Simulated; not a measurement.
System: VBr3, space group P6_3/mmc.

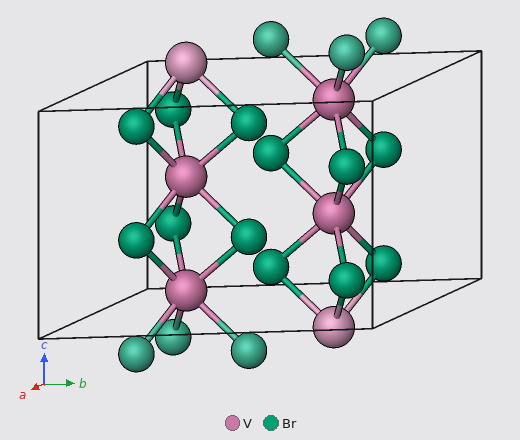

The structure (vanadium pink, bromine teal). Some periodic images of atoms are drawn too.

```cif
data_structure
_symmetry_space_group_name_H-M 'P 1'
_symmetry_Int_Tables_number 1
_cell_length_a 9.9427
_cell_length_b 9.9427
_cell_length_c 6.7270
_cell_angle_alpha 90.000
_cell_angle_beta 90.000
_cell_angle_gamma 120.000
_cell_volume 575.92
loop_
_atom_site_label
_atom_site_type_symbol
_atom_site_fract_x
_atom_site_fract_y
_atom_site_fract_z
_atom_site_occupancy
V1 V 0.66667 0.33333 0.12500 1
V2 V 0.66667 0.33333 0.62500 1
V3 V 0.33333 0.66667 0.37500 1
V4 V 0.33333 0.66667 0.87500 1
Br5 Br 0.44195 0.22098 0.37500 1
Br6 Br 0.44195 0.22098 0.87500 1
Br7 Br 0.77902 0.22098 0.37500 1
Br8 Br 0.77902 0.22098 0.87500 1
Br9 Br 0.77902 0.55805 0.37500 1
Br10 Br 0.77902 0.55805 0.87500 1
Br11 Br 0.55805 0.77902 0.12500 1
Br12 Br 0.55805 0.77902 0.62500 1
Br13 Br 0.22098 0.77902 0.12500 1
Br14 Br 0.22098 0.77902 0.62500 1
Br15 Br 0.22098 0.44195 0.12500 1
Br16 Br 0.22098 0.44195 0.62500 1
```

Computed with an electronic-structure code: PBEsol with U = 3.2 eV on V d; plane-wave spin-polarised DFT, collinear, default PAW files, self-consistent single point. Settings: cutoff 420 eV, 4×4×5 k-mesh, Fermi-Dirac occupations, smearing width 0.1 eV, search for lower states off, initial order antiferro q=(0,0,1/2) +-+-, supercell matrix ([1, 0, 0], [0, 1, 0], [0, 0, 2]), start orbitals matrices of the lowest run so far, starting moments on V, summing to 0 μB. Functional: PBEsol with U = 3.2 eV on V d. The cell is a computed entry of a database, at its computed volume; whether it is the phase that this substance takes at low temperature was not checked, so the results belong to this structure alone. The program's own search for lower states was off in the run that this rests on.

Predict the site moment.

Opposed moments of equal size cancel, so the cell has no net moment. Symmetry leaves 2 kinds of site among the 16 atoms, and equivalent atoms carry values of equal size. Of the site moment by atom, the largest in size is 1.90 μB, on V1.

Site moment by atom:

```csv
atom,site moment (μB)
V1,1.90
V2,-1.90
V3,1.90
V4,-1.90
Br5,0.00
Br6,0.00
Br7,0.00
Br8,0.00
Br9,0.00
Br10,0.00
Br11,0.00
Br12,0.00
Br13,0.00
Br14,0.00
Br15,0.00
Br16,0.00
```

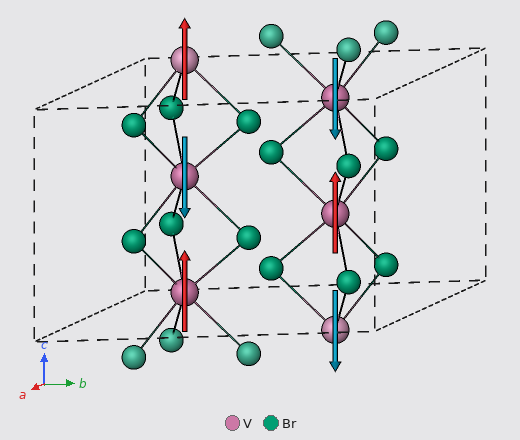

Site moment as arrows, the longest 1.90 μB. Up and down stand for the sign. Arrows give size and sign along the axis of quantisation, drawn up and down the page. The two directions have two colours.

Measured cost: 2.3 min on 8 threads of Arm Neoverse V2, shared host (SCF, PBEsol+U, spin-polarised, VBr3, 16 atoms, k-mesh 4×4×5, cutoff 420 eV).

[Logs and program files are shortened in this print: banners, set-up blocks, solver, clock and traceback lines can be left out without a mark of their own.]

[Logs are printed without paths, hosts, clocks, repeated set-up lines and the standing remarks that a program may print on its own settings, such as how far it seeks lower states.]

[Hosts, paths, dates, database ids (printed as entryN), source tags and the programs' standing remarks are cut or masked in the printed files.]

[Where a cell is said to come from a database of computed structures, the database is the Materials Project.]
